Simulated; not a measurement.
**S_Cd (−2) in a 54-atom cell of CdS (F-43m)**

One charge state (−2) of a antisite in CdS (F-43m), run in a cell of 54 host atoms with 1 Cd taken out and 1 S put in.

Main program and level: unnamed code; plane-wave PAW DFT, r2SCAN; relaxation and single points of a defect supercell at fixed charge in a uniform background.

### 1. The starting structure

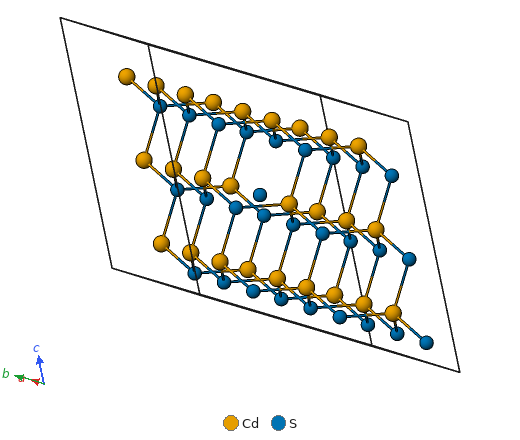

The cell as given, from a free direction (cadmium orange, sulfur blue).

The cell holds 54 atoms: 26 Cd and 28 S. Cell: a = 12.471 Å, b = 12.471 Å, c = 12.471 Å, α = 60.0°, β = 60.0°, γ = 60.0°. It derives from CdS (space group F-43m). Nearest the centre at fractional (0.667, 0.333, 0.667): S47 at 0.00 Å, S40 at 2.55 Å, S22 at 2.55 Å, S28 at 2.55 Å, S24 at 2.55 Å, Cd45 at 4.16 Å, Cd37 at 4.16 Å, Cd51 at 4.16 Å. The cell carries charge −2.

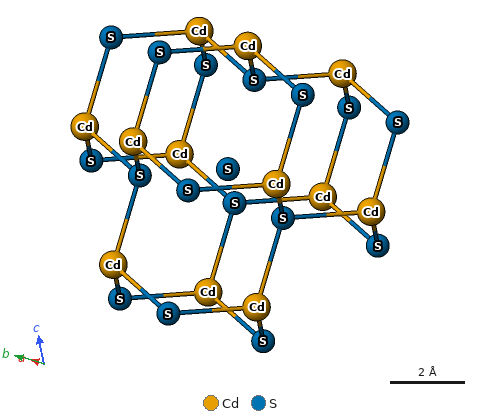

The atoms within 5 Å of the centre.

Screening for the image-charge correction: ε∞ = 6.49, ε0 = 10.34, computed on the host (DFPT, PBEsol, on the r2SCAN cell), and a cell off the functional's own equilibrium shifts the ionic part.

The cell's shortest repeat is 12.5 Å.

The total moment is held at 2 μB.

### 2. Relaxing the atoms, r2SCAN

Each atom starts 0.05 Å or so off its site in a random direction: a symmetric start keeps its symmetry, and would miss off-centre moves and Jahn–Teller distortions. Forces are taken at one point at (¼, ¼, ¼). The cell holds 2 electrons more than the neutral one, with a uniform background that keeps it neutral on the whole. The moment is locked at 2 μB to get this spin state; other moments, where tried, are runs of their own.

Input file qm2_M2.relax/input.yaml:

```yaml
crystal:
  lattice:
    - [0.0, 8.81802939, 8.81802939]
    - [8.81802939, 0.0, 8.81802939]
    - [8.81802939, 8.81802939, 0.0]
  atoms:
    - { symbol: Cd, position: [0.0, 0.0, 0.0] }
    - { symbol: S, position: [0.25, 0.25, 0.25] }
    - { symbol: Cd, position: [0.0, 0.0, 0.33333333] }
    - { symbol: S, position: [0.25, 0.25, 0.58333333] }
    - { symbol: Cd, position: [0.0, 0.0, 0.66666667] }
    - { symbol: S, position: [0.25, 0.25, 0.91666667] }
    - { symbol: Cd, position: [0.0, 0.33333333, 0.0] }
    - { symbol: S, position: [0.25, 0.58333333, 0.25] }
    - { symbol: Cd, position: [0.0, 0.33333333, 0.33333333] }
    - { symbol: S, position: [0.25, 0.58333333, 0.58333333] }
    - { symbol: Cd, position: [0.0, 0.33333333, 0.66666667] }
    - { symbol: S, position: [0.25, 0.58333333, 0.91666667] }
    - { symbol: Cd, position: [0.0, 0.66666667, 0.0] }
    - { symbol: S, position: [0.25, 0.91666667, 0.25] }
    - { symbol: Cd, position: [0.0, 0.66666667, 0.33333333] }
    - { symbol: S, position: [0.25, 0.91666667, 0.58333333] }
    - { symbol: Cd, position: [0.0, 0.66666667, 0.66666667] }
    - { symbol: S, position: [0.25, 0.91666667, 0.91666667] }
    - { symbol: Cd, position: [0.33333333, 0.0, 0.0] }
    - { symbol: S, position: [0.58333333, 0.25, 0.25] }
    - { symbol: Cd, position: [0.33333333, 0.0, 0.33333333] }
    - { symbol: S, position: [0.58333333, 0.25, 0.58333333] }
    - { symbol: Cd, position: [0.33333333, 0.0, 0.66666667] }
    - { symbol: S, position: [0.58333333, 0.25, 0.91666667] }
    - { symbol: Cd, position: [0.33333333, 0.33333333, 0.0] }
    - { symbol: S, position: [0.58333333, 0.58333333, 0.25] }
    - { symbol: Cd, position: [0.33333333, 0.33333333, 0.33333333] }
    - { symbol: S, position: [0.58333333, 0.58333333, 0.58333333] }
    - { symbol: Cd, position: [0.33333333, 0.33333333, 0.66666667] }
    - { symbol: S, position: [0.58333333, 0.58333333, 0.91666667] }
    - { symbol: Cd, position: [0.33333333, 0.66666667, 0.0] }
    - { symbol: S, position: [0.58333333, 0.91666667, 0.25] }
    - { symbol: Cd, position: [0.33333333, 0.66666667, 0.33333333] }
    - { symbol: S, position: [0.58333333, 0.91666667, 0.58333333] }
    - { symbol: Cd, position: [0.33333333, 0.66666667, 0.66666667] }
    - { symbol: S, position: [0.58333333, 0.91666667, 0.91666667] }
    - { symbol: Cd, position: [0.66666667, 0.0, 0.0] }
    - { symbol: S, position: [0.91666667, 0.25, 0.25] }
    - { symbol: Cd, position: [0.66666667, 0.0, 0.33333333] }
    - { symbol: S, position: [0.91666667, 0.25, 0.58333333] }
    - { symbol: Cd, position: [0.66666667, 0.0, 0.66666667] }
    - { symbol: S, position: [0.91666667, 0.25, 0.91666667] }
    - { symbol: Cd, position: [0.66666667, 0.33333333, 0.0] }
    - { symbol: S, position: [0.91666667, 0.58333333, 0.25] }
    - { symbol: Cd, position: [0.66666667, 0.33333333, 0.33333333] }
    - { symbol: S, position: [0.91666667, 0.58333333, 0.58333333] }
    - { symbol: S, position: [0.66666667, 0.33333333, 0.66666667] }
    - { symbol: S, position: [0.91666667, 0.58333333, 0.91666667] }
    - { symbol: Cd, position: [0.66666667, 0.66666667, 0.0] }
    - { symbol: S, position: [0.91666667, 0.91666667, 0.25] }
    - { symbol: Cd, position: [0.66666667, 0.66666667, 0.33333333] }
    - { symbol: S, position: [0.91666667, 0.91666667, 0.58333333] }
    - { symbol: Cd, position: [0.66666667, 0.66666667, 0.66666667] }
    - { symbol: S, position: [0.91666667, 0.91666667, 0.91666667] }
  host:
    repeats: [3, 3, 3]
    atoms:
      - { symbol: Cd, position: [0.0, 0.0, 0.0] }
      - { symbol: S, position: [0.75, 0.75, 0.75] }
total_charge: -2
basis:
  ecutwfc: 500
  xc_grid: 2
hamiltonian:
  xc: r2scan
  pseudopotentials: { kind: paw, paw: { folder: soft_1 } }
kpoints:
  mp_grid: { grid: [1, 1, 1], shift: [0.25, 0.25, 0.25] }
magnetization:
  spin_polarized: true
  initial_magnetization: 2
  spin_locking: { lock_magnetization: hard }
scf:
  occupations: { method: fixed }
  max_iter: 100
output:
  forces: true
  charged_corrections:
    epsilon: 6.49
    static_epsilon: 10.34
    defect_position: [0.666667, 0.333333, 0.666667]
relax:
  f_tol: 0.02
  max_steps: 80
  random_displacement: { amplitude: 0.05, seed: 2308 }
checkpoint:
  write: "../qm2_M2.relax.run"
  compress: false
  write_wavefunctions: true
  write_every: 100000
```

On the command line:

```
$ dft run input.yaml --threads 5 --pin off --max-ram 37683MiB --backend cuda --events-out ev --progress --plain --runs-dir out
```

Numbers of over 12 decimals in the logs are rounded to 6 here.

What it wrote:

```text
[... repeated set-up lines and file paths are left out, and long positions are rounded to six places ...]
Warning: This run holds its total moment fixed (magnetization.spin_locking.lock_magnetization: hard) and mixes its density by anderson or broyden (scf.mixing.algorithm, typed or taken by auto). [...]
Engine: dft, x86_64-unknown-linux-gnu
Pseudopotentials: kind: paw
Pseudopotential: Cd, paw, valence charge 20, recommended cutoff 500 eV (meta_gga), soft_1/Cd.paw
Pseudopotential: S, paw, valence charge 6, recommended cutoff 500 eV (meta_gga), soft_1/S.paw
Functional definition: r2SCAN
  parameter k0 = 0.174
  parameter k1 = 0.065
  parameter a1 = 4.9479
  exchange = r2scan_x(k0 = k0, k1 = k1, a1 = a1)
  correlation = r2scan_c
device memory: the entry about to start is reckoned to put 9.9 GiB on a device that reports 63.4 GiB free
GPU FFT provider: cuFFT
GPU libraries: cuBLAS 13.8.2, cuFFT 12.4.0, cuSOLVER 12.3.4
Crystal: 54 atoms, lattice volume = 1371.338 Å³
Basis set: ecut = 500 eV, 34717 PW (Γ), exchange–correlation on 192×192×192 points (8 copies of the dense FFT grid, shifted against one another)
Bands: 416, of which v1, the nominal top of the filled ones, is band 345 counted from 1 (344 counted from 0)
Symmetry: 1 space group operations
k-points: 1
Non-local potential: Cd, projectors of the file, l = 0: 3, l = 1: 2, l = 2: 2, l = 3: 1
Non-local potential: S, projectors of the file, l = 0: 2, l = 1: 2, l = 2: 1
PAW form: soft (Blöchl's): semilocal exchange-correlation on the pseudo side does not see the compensation charge
PAW frozen core: Cd, regenerated for the run's functional (the file was generated under x = pbe(κ = 0.804, μ = 0.219515), c = pbe(β = 0.066725))
PAW frozen core: S, regenerated for the run's functional (the file was generated under x = pbe(κ = 0.804, μ = 0.219515), c = pbe(β = 0.066725))
PAW one-centre angular grid: Cd, 590 points (default); XC on 160 Gauss nodes
PAW one-centre angular grid: S, 302 points (default); XC on 160 Gauss nodes
Initial density: superposition of atomic densities (chi_scale 0.1, normalization cell, long waves kept (reshape's long-wave potential 0.33 eV rms))
Starting moments: Σ|m| = 2 μB on 54 of 54 sites
Initial wavefunctions: pseudopotential atomic-orbital guess
GPU buffer pool allocated for 884736 grid points (all kernels)
GPU transforms: local potential: pruned to the plane-wave sphere, on 90×90×90; band sums: pruned to the plane-wave sphere, on 96×96×96
Functional: x = r2scan, c = r2scan; τ floored in thin density (d = 2e-4 eV/Å³)
SCF iter   1: F=—  HF=-240358.022085 eV  |F-HF|=—  |Δ(HF+E_count)|=         —  Δρ=1.67e-2 (↑1.40e-2 ↓1.67e-2)  dr2=2.79e1  dr2_τ=1.92e-1  dr2_m=1.04e-1  M=2.000 μB ∫|m|=2.005 μB  β_m=1.20  ethr=3.10e-3  ⟨swp⟩=5.0  Hψ=2420  notcnv=0  defer=130
preconditioner: auto → Resta (q_TF=auto, 2.433 Å⁻¹)  ε∞=4.3  [insulator: Δε(μ)=0.102 eV  Ē_g=12.051 eV  n_scr=330 (ndim 8)  ℏωp=22.0 eV  f_vac=0.076  ε∞_Penn≈4.3]
spin=Collinear: Resta preconditioning applied to the charge; magnetization (m = ρ↑ − ρ↓) channel mixes plain (no charge-response kernel on spin).
SCF iter   2: F=—  HF=-240356.649797 eV  |F-HF|=—  |Δ(HF+E_count)|=    1.37e0  Δρ=1.04e-2 (↑1.04e-2 ↓1.04e-2)  dr2=5.98e0  dr2_τ=7.99e-2  dr2_m=8.07e-2  M=2.000 μB ∫|m|=2.145 μB  β_m=1.20  ethr=3.10e-3  ⟨swp⟩=3.0  Hψ=1603  notcnv=0  defer=137  κ⁻¹=1.0e0(r=1)
SCF iter   3: F=—  HF=-240357.069620 eV  |F-HF|=—  |Δ(HF+E_count)|=   4.20e-1  Δρ=8.13e-3 (↑8.13e-3 ↓6.59e-3)  dr2=2.70e0  dr2_τ=3.21e-2  dr2_m=8.75e-2  M=2.000 μB ∫|m|=3.626 μB  β_m=1.20  ethr=8.67e-4  ⟨swp⟩=2.5  Hψ=1300  notcnv=0  defer=137  κ⁻¹=6.9e-2(r=2)
SCF iter   4: F=—  HF=-240357.269320 eV  |F-HF|=—  |Δ(HF+E_count)|=   2.00e-1  Δρ=5.63e-3 (↑5.63e-3 ↓5.40e-3)  dr2=1.51e0  dr2_τ=1.49e-2  dr2_m=4.10e-3  M=2.000 μB ∫|m|=3.745 μB  β_m=1.20  ethr=3.91e-4  ⟨swp⟩=3.0  Hψ=1300  notcnv=0  defer=138  κ⁻¹=1.2e-2(r=3)
SCF iter   5: F=—  HF=-240357.348701 eV  |F-HF|=—  |Δ(HF+E_count)|=   7.94e-2  Δρ=2.62e-3 (↑2.62e-3 ↓2.03e-3)  dr2=3.15e-1  dr2_τ=4.23e-3  dr2_m=2.90e-2  M=2.000 μB ∫|m|=3.774 μB  β_m=1.20  ethr=2.19e-4  ⟨swp⟩=2.5  Hψ=1505  notcnv=0  defer=138  κ⁻¹=2.1e-3(r=4)
SCF iter   6: F=—  HF=-240357.418044 eV  |F-HF|=—  |Δ(HF+E_count)|=   6.93e-2  Δρ=9.36e-4 (↑9.36e-4 ↓8.83e-4)  dr2=4.47e-2  dr2_τ=4.40e-4  dr2_m=8.48e-4  M=2.000 μB ∫|m|=3.723 μB  β_m=1.20  ethr=4.56e-5  ⟨swp⟩=3.0  Hψ=1981  notcnv=0  defer=138  κ⁻¹=8.8e-4(r=5)
SCF iter   7: F=—  HF=-240357.431807 eV  |F-HF|=—  |Δ(HF+E_count)|=   1.38e-2  Δρ=5.30e-4 (↑5.30e-4 ↓5.25e-4)  dr2=1.49e-2  dr2_τ=1.22e-4  dr2_m=1.69e-4  M=2.000 μB ∫|m|=3.718 μB  β_m=1.20  ethr=6.48e-6  ⟨swp⟩=2.5  Hψ=1185  notcnv=0  defer=138  κ⁻¹=3.9e-4(r=6)
SCF iter   8: F=—  HF=-240357.435085 eV  |F-HF|=—  |Δ(HF+E_count)|=   3.28e-3  Δρ=2.63e-4 (↑2.63e-4 ↓2.15e-4)  dr2=3.46e-3  dr2_τ=4.02e-5  dr2_m=1.47e-4  M=2.000 μB ∫|m|=3.716 μB  β_m=1.20  ethr=2.16e-6  ⟨swp⟩=2.0  Hψ=1183  notcnv=0  defer=138  κ⁻¹=6.9e-5(r=7)
SCF iter   9: F=—  HF=-240357.447304 eV  |F-HF|=—  |Δ(HF+E_count)|=   1.22e-2  Δρ=1.36e-4 (↑1.29e-4 ↓1.36e-4)  dr2=8.76e-4  dr2_τ=9.43e-6  dr2_m=1.24e-5  M=2.000 μB ∫|m|=3.719 μB  β_m=1.20  ethr=5.01e-7  ⟨swp⟩=2.5  Hψ=1247  notcnv=0  defer=133  κ⁻¹=2.0e-5(r=8)
SCF iter  10: F=—  HF=-240357.447595 eV  |F-HF|=—  |Δ(HF+E_count)|=   2.91e-4  Δρ=8.37e-5 (↑8.33e-5 ↓8.37e-5)  dr2=3.46e-4  dr2_τ=2.77e-6  dr2_m=6.55e-6  M=2.000 μB ∫|m|=3.721 μB  β_m=1.20  ethr=1.27e-7  ⟨swp⟩=2.5  Hψ=1162  notcnv=0  defer=138  κ⁻¹=1.8e-5(r=8)
SCF iter  11: F=—  HF=-240357.447764 eV  |F-HF|=—  |Δ(HF+E_count)|=   1.69e-4  Δρ=3.23e-5 (↑3.03e-5 ↓3.23e-5)  dr2=6.17e-5  dr2_τ=5.97e-7  dr2_m=1.39e-6  M=2.000 μB ∫|m|=3.721 μB  β_m=1.20  ethr=5.01e-8  ⟨swp⟩=2.5  Hψ=1185  notcnv=0  defer=138  κ⁻¹=1.1e-5(r=8)
SCF iter  12: F=—  HF=-240357.447773 eV  |F-HF|=—  |Δ(HF+E_count)|=   8.70e-6  Δρ=1.85e-5 (↑1.81e-5 ↓1.85e-5)  dr2=1.21e-5  dr2_τ=2.38e-7  dr2_m=7.73e-8  M=2.000 μB ∫|m|=3.721 μB  β_m=1.20  ethr=8.94e-9  ⟨swp⟩=3.0  Hψ=1188  notcnv=0  defer=138  κ⁻¹=3.5e-6(r=8)
SCF iter  13: F=-240357.447778 eV  HF=-240357.447778 eV  |F-HF|=5.91e-8  |Δ(HF+E_count)|=   5.47e-6  Δρ=1.02e-5 (↑1.02e-5 ↓9.82e-6)  dr2=2.78e-6  dr2_τ=8.71e-8  dr2_m=9.07e-8  M=2.000 μB ∫|m|=3.720 μB  ethr=1.45e-9  ⟨swp⟩=4.0  Hψ=2466  notcnv=0
SCF 1 converged in 13 iterations: F = -240357.447778 eV  dr2 = 2.78e-6
  greatest PAW one-centre occupation: 1.002 electrons in one spin orbital (limit 2), on the Cd atom at site 32 (counted from 0), in its partial waves of l = 0
[...]
SCF iter   3: F=—  HF=-240359.277831 eV  |F-HF|=—  |Δ(HF+E_count)|=   2.14e-4  Δρ=8.91e-5 (↑8.89e-5 ↓8.91e-5)  dr2=1.82e-4  dr2_τ=4.96e-6  dr2_m=7.16e-8  M=2.000 μB ∫|m|=2.176 μB  β_m=1.20  ethr=4.48e-8  ⟨swp⟩=2.0  Hψ=1131  notcnv=0  defer=138  κ⁻¹=1.8e-3(r=2)
SCF iter   4: F=—  HF=-240359.277872 eV  |F-HF|=—  |Δ(HF+E_count)|=   4.01e-5  Δρ=1.54e-5 (↑1.54e-5 ↓1.52e-5)  dr2=1.62e-5  dr2_τ=1.26e-7  dr2_m=1.30e-7  M=2.000 μB ∫|m|=2.175 μB  β_m=1.20  ethr=2.63e-8  ⟨swp⟩=2.0  Hψ=1393  notcnv=0  defer=129  κ⁻¹=1.6e-4(r=3)
SCF iter   5: F=—  HF=-240359.296176 eV  |F-HF|=—  |Δ(HF+E_count)|=   1.83e-2  Δρ=8.53e-6 (↑8.25e-6 ↓8.53e-6)  dr2=4.09e-6  dr2_τ=4.09e-8  dr2_m=3.46e-8  M=2.000 μB ∫|m|=2.175 μB  β_m=1.20  ethr=2.35e-9  ⟨swp⟩=2.0  Hψ=1163  notcnv=0  defer=129  κ⁻¹=9.1e-5(r=4)
SCF iter   6: F=—  HF=-240359.296177 eV  |F-HF|=—  |Δ(HF+E_count)|=   6.13e-7  Δρ=5.95e-6 (↑5.95e-6 ↓5.63e-6)  dr2=9.69e-7  dr2_τ=1.84e-8  dr2_m=8.92e-9  M=2.000 μB ∫|m|=2.175 μB  β_m=1.20  ethr=5.93e-10  ⟨swp⟩=2.0  Hψ=1139  notcnv=0  defer=129  κ⁻¹=3.3e-5(r=5)
SCF iter   7: F=—  HF=-240359.296177 eV  |F-HF|=—  |Δ(HF+E_count)|=   3.51e-7  Δρ=3.18e-6 (↑3.01e-6 ↓3.18e-6)  dr2=2.53e-7  dr2_τ=4.79e-9  dr2_m=2.54e-9  M=2.000 μB ∫|m|=2.175 μB  β_m=1.20  ethr=1.40e-10  ⟨swp⟩=2.0  Hψ=1163  notcnv=0  defer=129  κ⁻¹=1.1e-5(r=6)
SCF iter   8: F=-240359.296178 eV  HF=-240359.296178 eV  |F-HF|=2.65e-8  |Δ(HF+E_count)|=   1.72e-7  Δρ=1.05e-6 (↑1.05e-6 ↓1.04e-6)  dr2=5.20e-8  dr2_τ=4.22e-10  dr2_m=6.31e-10  M=2.000 μB ∫|m|=2.175 μB  ethr=1.45e-11  ⟨swp⟩=4.0  Hψ=2440  notcnv=0
SCF 19 converged in 8 iterations: F = -240359.296178 eV  dr2 = 5.20e-8
relax step  19: F+E_penalty+E_count = -240359.29617754 eV  Δ(F+E_penalty+E_count) = -7.102e-4 eV  max|allowed force component| = 4.498e-3 eV/Å  Δτ_max = 0.0084 Å  (8 SCF iters, accepted)
NSCF: frozen V_eff on 1 k-points
the band table was solved once a step of the walk had ended and its energy, with any forces and stress, was formed, with the checks that follow a solve (4382 applications of the Hamiltonian). They found nothing against the state; [...]
iter 1 solved again at ethr=7.54e-12 eV; its pass at ethr=3.10e-3 eV (dr2=5.20e-8 eV) is discarded
SCF iter   1: F=—  HF=-240359.296177 eV  |F-HF|=—  |Δ(HF+E_count)|=         —  Δρ=1.05e-6 (↑1.05e-6 ↓1.04e-6)  dr2=5.20e-8  dr2_τ=4.22e-10  dr2_m=6.31e-10  M=2.000 μB ∫|m|=2.175 μB  β_m=1.20  ethr=7.54e-12  ⟨swp⟩=2.0  Hψ=3002  notcnv=0
SCF iter   2: F=-240359.296178 eV  HF=-240359.296177 eV  |F-HF|=1.93e-8  |Δ(HF+E_count)|=   1.44e-8  Δρ=7.71e-7 (↑7.60e-7 ↓7.71e-7)  dr2=3.08e-8  dr2_τ=2.00e-10  dr2_m=5.27e-11  M=2.000 μB ∫|m|=2.175 μB  ethr=7.53e-12  ⟨swp⟩=3.0  Hψ=1974  notcnv=0
SCF 20 converged in 2 iterations: F = -240359.296178 eV  dr2 = 3.08e-8
NSCF: frozen V_eff on 1 k-points
the band table was solved once a step of the walk had ended and its energy, with any forces and stress, was formed, with the checks that follow a solve (3292 applications of the Hamiltonian). They found nothing against the state; [...]
SCF converged after 2 iterations
Stability not checked: this state was not tested for a lower state beside it, because the mixer in use, unlike msr1, does not test its closes by its own steps (another_mixer; see scf.mixing.algorithm and scf.lower_state_search)
Magnetization: 2.0000 μB (346.0000 up, 344.0000 down)
Absolute magnetization: 2.1795 μB (∫|ρ↑−ρ↓|, with the PAW one-centre terms)
Spin contamination: 0.0129 ħ² per cell (⟨S²⟩ above its minimum at these occupations)
Per-site moments (μB) at R_I (Å): [(-0.000139541, 1.044178), (0.016518, 1.036800), (0.000115425, 1.051158), [... 51 left out ...]
Free energy (F): -240359.296178 eV
Harris-Foulkes:  -240359.296177 eV  (|F-HF|=1.93e-8)
Internal energy: -240359.296178 eV  (E = F + TS)
E sigma→0 (E₀):  -240359.296178 eV
Fermi energy:    7.527194 (↑ 7.527194, ↓ 6.904420) eV
--- Per-component energies (eV) ---
  E_band       = -14144.228249
  E_kinetic    = 14425.246798
  E_local      = -107811.608833  (includes V_loc(G=0)·N_el)
  E_nonlocal   = 4125.386401
  E_hartree    = 49053.115938
  E_xc         = -6227.068763
  E_vxc        = -8144.001891  (∫ρ·V_xc dr)
  E_paw        = -124448.660874  (= ΣΔE_a)
  E_vpaw       = -15351.445520  (= ΣTr[D̂ρ^β])
  E_aug_tail   = 0.000337  (compensation charges beyond the density's cutoff)
  E_vtau       = 505.964012  (kinetic-family band-sum trace: ∫τ·v_τ [+ j·A + Jᵃ·Aᵃ] dr)
  E_ewald      = -69457.949830
  E_core_change = -17.757351  (= ΣΔE_core)
  E_smearing   = -0.000000  (= −TS)
  E_closure    = -0.000000  (closes the sum)
  E_deformation_potential = -24.717523  (in the stress; not in F)
  Σ components = -240359.296178   (vs F -240359.296178, Δ=0.00e0)
--- Forces (eV/Å), atoms counted from 1 ---
  atom   1  Cd     0.00011056     0.00072901     0.00070292
  atom   2  S      0.00026771    -0.00113073     0.00056694
  [... 19 atoms left out ...]
  atom  22  S     -0.00414281    -0.00103546    -0.00080737
  [... 1 atom left out ...]
  atom  24  S      0.00039940    -0.00301430     0.00076690
  atom  25  Cd    -0.00056448     0.00146362     0.00104880
  [... 2 atoms left out ...]
  atom  28  S      0.00085518    -0.00151976    -0.00137539
  [... 8 atoms left out ...]
  atom  37  Cd    -0.00210555     0.00004849     0.00114806
  [... 2 atoms left out ...]
  atom  40  S      0.00167959    -0.00061457    -0.00016932
  atom  41  Cd     0.00110432    -0.00048664     0.00112827
  [... 1 atom left out ...]
  atom  43  Cd    -0.00152763     0.00044974    -0.00136688
  [... 3 atoms left out ...]
  atom  47  S     -0.00095072     0.00221791    -0.00208952
  [... 5 atoms left out ...]
  atom  53  Cd    -0.00088434    -0.00124056     0.00046079
  [... 1 atom left out ...]
  max |Σ_I F_I| component: 2.48e-3 eV/Å
--- Charged-cell corrections in eV (Makov–Payne, q = -2.000 e, ε = 10.340) ---
  F (periodic)     = -240359.296178  (uncorrected; the corrections below are reported, never added to it)
  E_corr1          = +0.724079  (monopole, q²α_M/2εL)
  F Makov-Payne    = -240358.572098  (F + E_corr1; no measured alignment; for a localised charge, not one spread in a band: unchecked)
  no potential alignment in this run, which stands beside a crystal: run the host's input off dft write-host-input, and read the two finished runs by dft place-levels (neither reads a slab, a wire or a sheet, whose cell leaves a vacuum)
--- Band table (eV) ---
  k-point 0 ↑: bands = ["-98.0789", "-98.0698", "-98.0543", "-98.0519", [... 408 left out ...] "13.8181", "13.8424", "13.9136", "13.9248"]
  k-point 0 ↓: bands = ["-98.0790", "-98.0697", "-98.0543", "-98.0519", [... 408 left out ...] "13.8371", "13.8632", "13.9239", "13.9386"]
--- Relaxed structure (19 steps of the walk, 18 accepted, 0 SCFs on fresh bases) ---
  F+E_penalty+E_count = -240359.29617754 eV   max|allowed force component| = 4.498e-3 eV/Å
  atoms:
    - { symbol: Cd, position: [-0.003912, -0.000522, -0.000386] }
    - { symbol: S, position: [0.255175, 0.253912, 0.235784] }
    [... 19 atoms left out ...]
    - { symbol: S, position: [0.588591, 0.257915, 0.591210] }
    [... 1 atom left out ...]
    - { symbol: S, position: [0.585900, 0.245378, 0.920300] }
    - { symbol: Cd, position: [0.342665, 0.330669, -0.010976] }
    [... 2 atoms left out ...]
    - { symbol: S, position: [0.585847, 0.587017, 0.578706] }
    [... 8 atoms left out ...]
    - { symbol: Cd, position: [0.658996, 0.001492, 0.001490] }
    [... 2 atoms left out ...]
    - { symbol: S, position: [1.028848, 0.206707, 0.540050] }
    - { symbol: Cd, position: [0.655047, 0.015608, 0.662657] }
    [... 1 atom left out ...]
    - { symbol: Cd, position: [0.661467, 0.330002, 0.004558] }
    [... 3 atoms left out ...]
    - { symbol: S, position: [0.748382, 0.346283, 0.679411] }
    [... 5 atoms left out ...]
    - { symbol: Cd, position: [0.661521, 0.671157, 0.663345] }
    [... 1 atom left out ...]
```

Elapsed: 42 s, on 1 × NVIDIA H100 80GB HBM3 with 5 threads of AMD EPYC 7R13 (Zen 3), shared host; peak memory 3.5 GiB.

[end of part 1 of 2]

[Logs are printed without paths, hosts, clocks, repeated set-up lines and the standing remarks that a program may print on its own settings, such as how far it seeks lower states.]

[Hosts, paths, dates, database ids (printed as entryN), source tags and the programs' standing remarks are cut or masked in the printed files.]

[A defect's name tells the site on which it was built; relaxed atoms can leave that site.]

[For some hosts the program warned that the k-mesh of the response run may be too coarse for force constants and the static dielectric constant; such warnings are not shown here.]
